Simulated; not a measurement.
**Optical response of GaAs**

What colour and refractive index does GaAs have at this level of theory?

Method: DFT, PBE, plane-wave PAW, default files, scalar-relativistic, independent-particle optical response without local fields.

**What experiment says.**

For GaAs, zincblende (semi-insulating GaAs(001) reference substrate with native oxide, 300 K), “Evidence of valence band perturbations in GaAsN/GaAs(001): A combined variable-angle spectroscopic ellipsometry and modulated photoreflectance investigation” (2008, arxiv:0805.2212) gives, by variable-angle spectroscopic ellipsometry, parametric critical-point fit: band gap (direct gap E0 at Gamma from ellipsometry) 1.412 ± 0.01 eV.

Most raw output is cut from this account.

**1. Starting point**

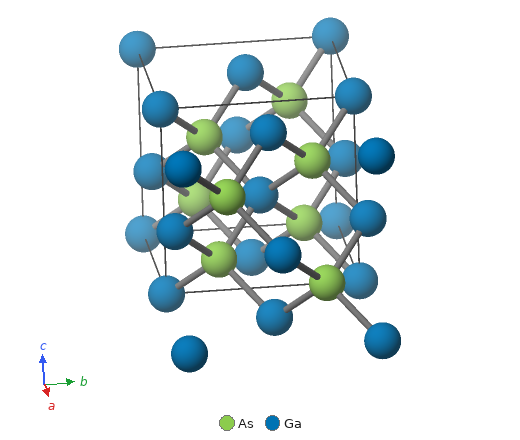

The cell as given, slightly off an axis (arsenic green, gallium blue). 2×1×1 cells are drawn. This picture shows the conventional cell, with its axes. Bonds to atoms that aren't drawn are left out. Some periodic images of atoms are drawn too.

**2. Ground state and bands**

The self-consistent density comes first; it also tells whether there is a gap, which decides the occupations and the need for a Drude term.

This step: DFT, PBE, plane-wave PAW, default files, scalar-relativistic, ground state.

The input, input.yaml:

```yaml
crystal:
  lattice:
    - [0.0, 2.82685, 2.82685]
    - [2.82685, 0.0, 2.82685]
    - [2.82685, 2.82685, 0.0]
  atoms:
    - { symbol: As, position: [0.75, 0.75, 0.75] }
    - { symbol: Ga, position: [0.0, 0.0, 0.0] }
kpoints:
  mp_grid: { grid: [7, 7, 7] }
  band_path:
    path:
      - [[0.0, 0.0, 0.0], [0.5, 0.0, 0.5], [0.5, 0.25, 0.75], [0.375, 0.375, 0.75], [0.0, 0.0, 0.0], [0.5, 0.5, 0.5], [0.625, 0.25, 0.625], [0.5, 0.25, 0.75], [0.5, 0.5, 0.5], [0.375, 0.375, 0.75]]
      - [[0.625, 0.25, 0.625], [0.5, 0.0, 0.5]]
    npoints: 6
scf:
  occupations: { method: fermi_dirac, width: 0.05 }
  n_extra_bands: 6
hamiltonian:
  xc: pbe
  pseudopotentials: { kind: paw }
output:
  forces: true
  stress: true
  populations: true
  write_bands: true
  write_density: true
  write_potential: true
  elf: true
  volumetric_format: npy
```

The run is started by

```
dft run input.yaml --threads 4 --pin off --max-ram 8192MiB --backend cpu --events-out ev --progress --plain --runs-dir out
```

Wall time 0.85 s (4 threads of Intel Xeon Platinum 8488C (Sapphire Rapids), shared host); peak memory 0.38 GiB; 2.8 s of CPU time.

Numbers from this step:

* free energy: -8639.8282 eV
* Fermi energy: 8.472 eV
* gap by band count: 0.5149 eV
* electrons: 28
* symmetry operations: 24
* pressure: 3.262 GPa
* volume: 45.18 Å³
* gap on the path: 0.5149 eV
* least direct gap on the path: 0.5149 eV

There is a gap, 0.51 eV on the path, so no carriers' term is needed. The cell is left with a pressure of 3.3 GPa, as it stands unrelaxed at this level.

The electronic bands at the labelled points (eV, zero at the Fermi level; v1 is the highest filled band, c1 the lowest empty one):

```
    point      v4     v3     v2     v1    c1    c2    c3    c4
        Γ  -13.01  -0.28  -0.28  -0.28  0.23  3.45  3.45  3.45
        X  -10.51  -7.10  -2.96  -2.96  1.18  1.38  9.89  9.89
        W  -10.45  -6.91  -3.82  -3.62  4.34  4.44  5.13  5.76
        K  -10.55  -6.91  -4.14  -2.54  1.68  4.35  7.67  7.78
        Γ  -13.01  -0.28  -0.28  -0.28  0.23  3.45  3.45  3.45
        L  -11.25  -6.92  -1.43  -1.43  0.72  4.36  4.36  7.47
        U  -10.55  -6.91  -4.14  -2.54  1.68  4.35  7.67  7.78
        W  -10.45  -6.91  -3.82  -3.62  4.34  4.44  5.13  5.76
        L  -11.25  -6.92  -1.43  -1.43  0.72  4.36  4.36  7.47
        K  -10.55  -6.91  -4.14  -2.54  1.68  4.35  7.67  7.78
jump to U  -10.55  -6.91  -4.14  -2.54  1.68  4.35  7.67  7.78
        X  -10.51  -7.10  -2.96  -2.96  1.18  1.38  9.89  9.89
```

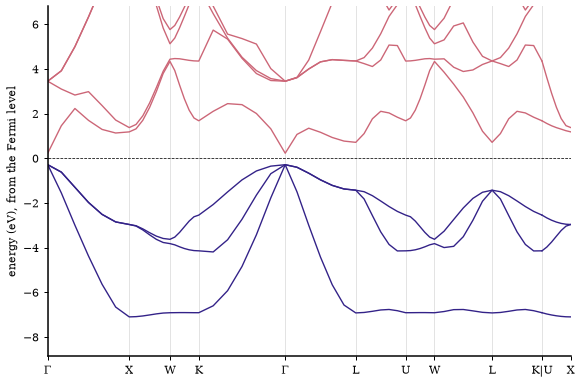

Electronic bands along the path; lines of filled and empty bands in two colours.

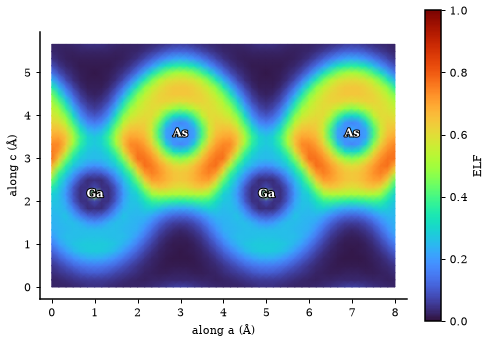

ELF in the ac plane of a cell with a along [110], b along [-110] and c along [001] of the cube at fractional y = 0.000, with atoms of As and Ga within 0.2 Å of it. It is the smooth field of the valence electrons, not physical close to the nuclei. The map starts off the cell's origin, so that atoms lie inside it.

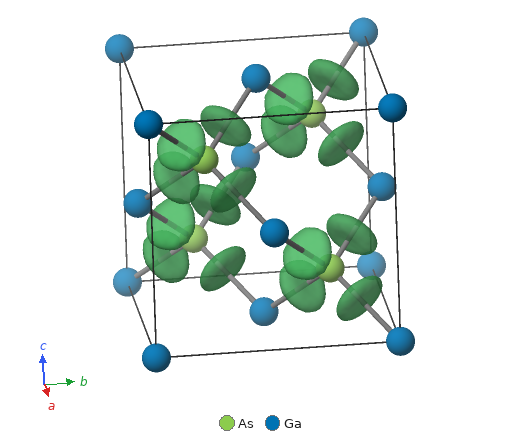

Surface of ELF = 0.69. Bonds to atoms that aren't drawn are left out.

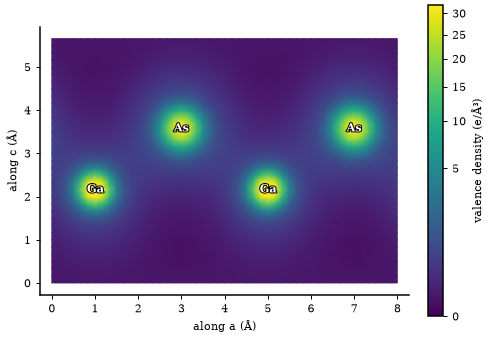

Valence density in the ac plane of a cell with a along [110], b along [-110] and c along [001] of the cube at fractional y = 0.000, with atoms of As and Ga within 0.2 Å of it. It is the smooth field of the valence electrons, not physical close to the nuclei. The map starts off the cell's origin, so that atoms lie inside it. The colour scale is stretched toward low values.

**3. Spectrum**

With the density converged, the vertical transitions are summed over the zone.

This step: DFT, PBE, plane-wave PAW, default files, scalar-relativistic, independent-particle optical response without local fields.

input.yaml, the sections that differ from step 2:

```yaml
kpoints:
  mp_grid: { grid: [7, 7, 7] }
scf:
  occupations: { method: fixed }
output:
  optics:
    e_range: [0, 22]
    de: 0.05
    sigma: 0.15
    nscf_kmesh: { grid: [12, 12, 12] }
    bands: { spectra_wanted_up_to: 22 }
# crystal, hamiltonian: as in step 2
```

Run time: 8.2 s. Hardware: 4 threads; peak memory 0.83 GiB.

Numbers from this step:

```
electronic dielectric constant ε∞, mean over x, y and z (by symmetry where fewer were run)                                                          : 14.21
absorption onset, first axis (α over 10⁴ cm⁻¹, or the direct gap if that lies higher)                                                               : 0.7018 eV
main peak of Im epsilon, first axis                                                                                                                 : 4.238 eV
centre of weight of the strongest loss peak in the window                                                                                           : 15.76 eV
photocurrent from vertical transitions in a film 500 nm thick on a perfect mirror (two passes), AM1.5G, no front reflection, all carriers collected : 58.73 mA/cm²
least direct gap on the mesh                                                                                                                        : 0.5148 eV
bands summed                                                                                                                                        : 41
spectra valid up to                                                                                                                                 : 33.92 eV
program's estimate of the k-sum error in Im epsilon                                                                                                 : 0.13 %
electrons in the f-sum                                                                                                                              : 10.69
```

The Im ε, any direction has structure finer than the step of the table below, so its rows give means over 1 eV, whole bins alone (the curve runs from 0 to 22 eV). Peaks (eV: height): 2.3: 16.4, 4.2: 34.4.

Table of Im ε, any direction by photon energy; means over each step:

| photon energy (eV) | Im ε, any direction |
| --- | --- |
| 1 | 1.53 |
| 2 | 8.69 |
| 3 | 11.7 |
| 4 | 22.7 |
| 5 | 12.3 |
| 6 | 8.33 |
| 7 | 3.96 |
| 8 | 2.42 |
| 9 | 1.95 |
| 10 | 1.23 |
| 11 | 0.869 |
| 12 | 0.560 |
| 13 | 0.443 |
| 14 | 0.355 |
| 15 | 0.273 |
| 16 | 0.243 |
| 17 | 0.250 |
| 18 | 0.199 |
| 19 | 0.229 |
| 20 | 0.214 |
| 21 | 0.172 |

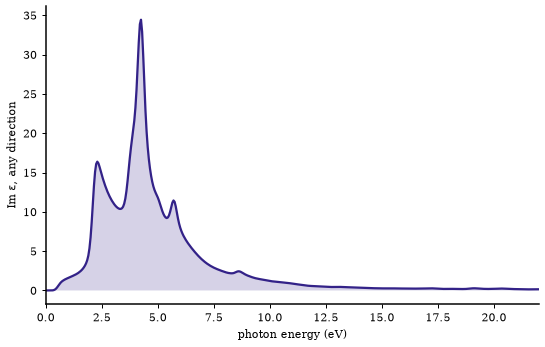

Im ε, any direction, plotted against photon energy.

Table of Re ε, any direction by photon energy:

| photon energy (eV) | Re ε, any direction |
| --- | --- |
| 0 | 14.2 |
| 2 | 22.9 |
| 4 | 15.0 |
| 6 | -6.69 |
| 8 | -3.02 |
| 10 | -1.79 |
| 12 | -0.879 |
| 14 | -0.313 |
| 16 | 0.0761 |
| 18 | 0.305 |
| 20 | 0.453 |
| 22 | 0.534 |

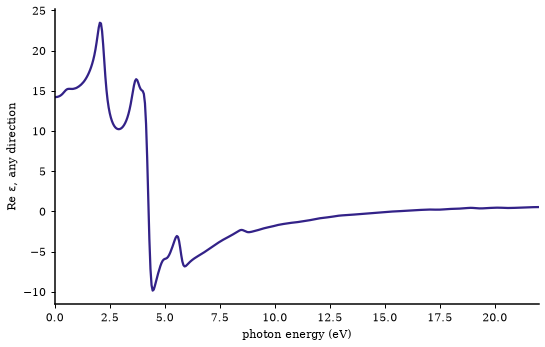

Re ε, any direction against photon energy.

Table of reflectivity at normal incidence, any direction by photon energy; read off at these points:

```csv
photon energy (eV),"reflectivity at normal incidence, any direction (%)"
0.0,33.7
1.0,35.4
2.0,44.0
2.2,46.9
3.0,38.8
4.0,51.2
4.4,65.0
5.0,57.6
6.0,61.4
7.0,62.0
8.0,58.4
9.0,57.1
10.0,57.5
11.0,56.9
11.6,58.9
12.0,56.6
13.0,48.7
14.0,44.4
15.0,34.5
16.0,21.4
17.0,11.5
18.0,8.21
19.0,4.78
20.0,4.12
21.0,4.20
22.0,2.61
```

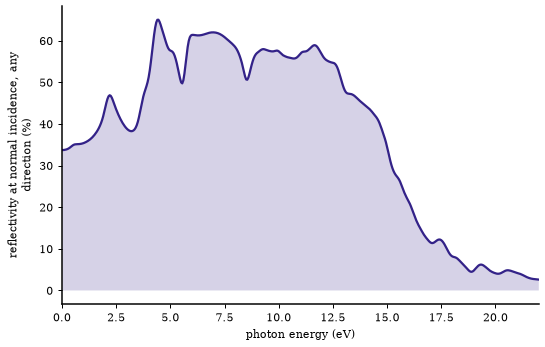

Reflectivity at normal incidence, any direction against photon energy.

The loss function −Im 1/ε at q → 0, any direction by energy loss; read off at these points:

```csv
energy loss (eV),"loss function −Im 1/ε at q → 0, any direction"
0.0,0
1.0,0.00664
2.0,0.0119
3.0,0.0484
4.0,0.0304
5.0,0.0676
6.0,0.0736
7.0,0.104
8.0,0.160
9.0,0.193
10.0,0.258
11.0,0.337
12.0,0.513
13.0,0.968
14.0,1.58
15.0,3.44
15.7,3.90
16.0,3.75
17.0,2.21
18.0,1.51
19.0,1.03
19.3,1.26
20.0,0.832
21.0,0.747
22.0,0.492
```

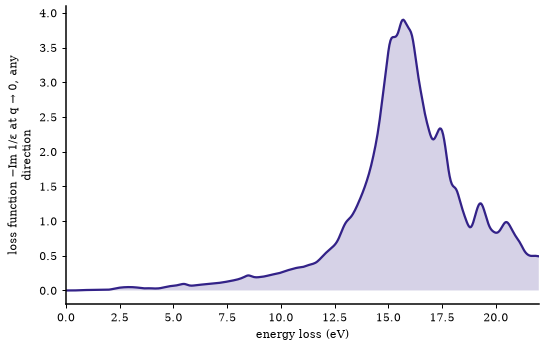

Loss function −Im 1/ε at q → 0, any direction, plotted against energy loss.

Values under 1 per cm are given as 1. Absorption coefficient, any direction against photon energy:

```
photon energy (eV)  absorption coefficient, any direction (1/cm)
              0.00                                             1
              2.00                                         1.4e5
              4.00                                         1.0e6
              6.00                                         1.8e6
              8.00                                         1.5e6
             10.00                                         1.4e6
             12.00                                         1.2e6
             14.00                                         8.9e5
             16.00                                         4.8e5
             18.00                                         3.2e5
             20.00                                         3.0e5
             22.00                                         2.3e5
```

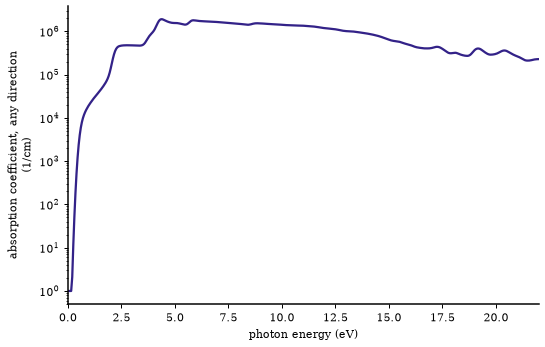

Absorption coefficient, any direction against photon energy.

At chosen wavelengths:

```csv
wavelength (nm),n,k,R (%),1/α
1064,3.97,0.227,35.8,373 nm
800,4.16,0.295,37.7,216 nm
450,3.66,1.715,40.6,21 nm
405,3.57,1.531,38.6,21 nm
365,3.81,1.371,39.1,21 nm
248,1.91,3.094,57.6,6.4 nm
193,1.09,2.625,61.3,5.9 nm
```

Rows near the edge hang on the gap, which this functional as a rule makes too small, and phonon-assisted absorption is left out.

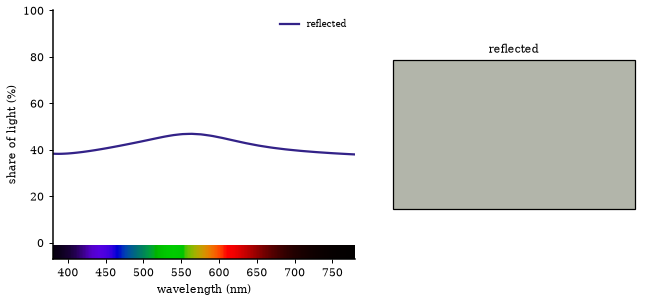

Light reflected across the visible range, with the colour that it makes of daylight (sRGB).

A polished face would reflect 45 % of daylight and look faintly yellow-green (CIE x = 0.319, y = 0.344 under D65).

The f-sum over the summed bands holds 10.7 of the cell's 28 electrons outside the frozen cores, 20 of which lie in bands more than 12 eV below the Fermi level, whose transitions come at higher energies. Up to 22 eV the strength has a mean oscillator energy of 4.4 eV, close to the main peak.

**4. Static response with local fields**

Perturbation theory gives the static response with local fields and the functional's kernel, and it needs no empty bands.

This step: DFT, PBE, plane-wave PAW, default files, scalar-relativistic, static field response by perturbation theory with local fields.

input.yaml, the sections that differ from step 3:

```yaml
dielectric: {}
# crystal, kpoints, scf, hamiltonian: as in step 3
# output: removed
```

The job ended after 10 s (4 threads; peak memory 0.73 GiB; 37 s of CPU time).

This step gave:

| Property | Result |
| --- | --- |
| electronic dielectric constant ε∞, mean over x, y and z (by symmetry where fewer were run) | 13.67 |

ε∞ with local fields:

```
13.67  0.00  0.00
 0.00 13.67  0.00
 0.00  0.00 13.67
```

Diagonal elements. Born, by row:

```
atom  Z*xx (e)  Z*yy (e)  Z*zz (e)
 As1    -2.118    -2.118    -2.118
 Ga2     2.118     2.118     2.118
```

Mean Born charges are As -2.12 and Ga +2.12, against formal valences of -3 and +3. They fall short of the ionic values, as in covalent bonds.

**5. What came out**

```json
{"gap on the path": "0.515 eV", "least direct gap on the path": "0.515 eV", "electronic dielectric constant ε∞, mean over x, y and z (by symmetry where fewer were run) (independent particles)": "14.2", "absorption onset, first axis (α over 10⁴ cm⁻¹, or the direct gap if that lies higher)": "0.702 eV", "main peak of Im epsilon, first axis": "4.24 eV", "centre of weight of the strongest loss peak in the window, first axis": "15.8 eV", "photocurrent from vertical transitions in a film 500 nm thick on a perfect mirror (two passes), AM1.5G, no front reflection, all carriers collected": "58.7 mA/cm²", "electronic dielectric constant ε∞, mean over x, y and z (by symmetry where fewer were run) (static response with local fields)": "13.7"}
```

What this shows: At this level (PBE, independent particles) GaAs has ε∞ = 14.2 (13.7 with local fields) and n = 3.91 at 1550 nm; absorption sets in near 0.7 eV, and Im ε peaks at 4.2 eV. The gap on the path is direct, 0.51 eV. The absorption coefficient passes 10⁴ cm⁻¹ at 0.70 eV, in the infrared, so it absorbs across the visible. The strongest loss structure up to 22 eV has its centre of weight at 15.8 eV; a free-electron gas of the 10.7 electrons in the f-sum would put its plasmon at 18.1 eV. Distinct maxima of Im ε, read by a parabola through the highest points, lie at 2.30 eV (16), 4.24 eV (34) and 5.71 eV (11). The f-sum over the summed bands holds 10.7 of the cell's 28 electrons outside the frozen cores, 20 of which lie in bands more than 12 eV below the Fermi level, whose transitions come at higher energies. Up to 22 eV the strength has a mean oscillator energy of 4.4 eV, close to the main peak. A polished face would reflect 45 % of daylight and look faintly yellow-green (CIE x = 0.319, y = 0.344 under D65). With local fields and the functional's kernel the static response is 13.7 against 14.2 for independent particles (-4 %). In the base spectrum excitons and phonon-assisted transitions are missing, and so are local fields; PBE gaps are as a rule too small, which pulls the onset down and ε∞ up. In the base run ε includes the program's bounded estimate of what the bands above those summed add.

Computed beside measured:

```
                  quantity  measured              PBE
band gap (direct gap) (eV)     1.412  0.51 (-0.90 eV)
```

Measured values from arxiv:0805.2212 (2008).

Verdict: The band gap is off by -0.90 eV: a clear miss. Local and semilocal functionals usually give gaps below the measured ones. Zero-point and thermal motion shift the measured gap. No cell relaxation is part of this session.

[Logs are printed without paths, hosts, clocks, repeated set-up lines and the standing remarks that a program may print on its own settings, such as how far it seeks lower states.]

[Hosts, paths, dates, database ids (printed as entryN), source tags and the programs' standing remarks are cut or masked in the printed files.]
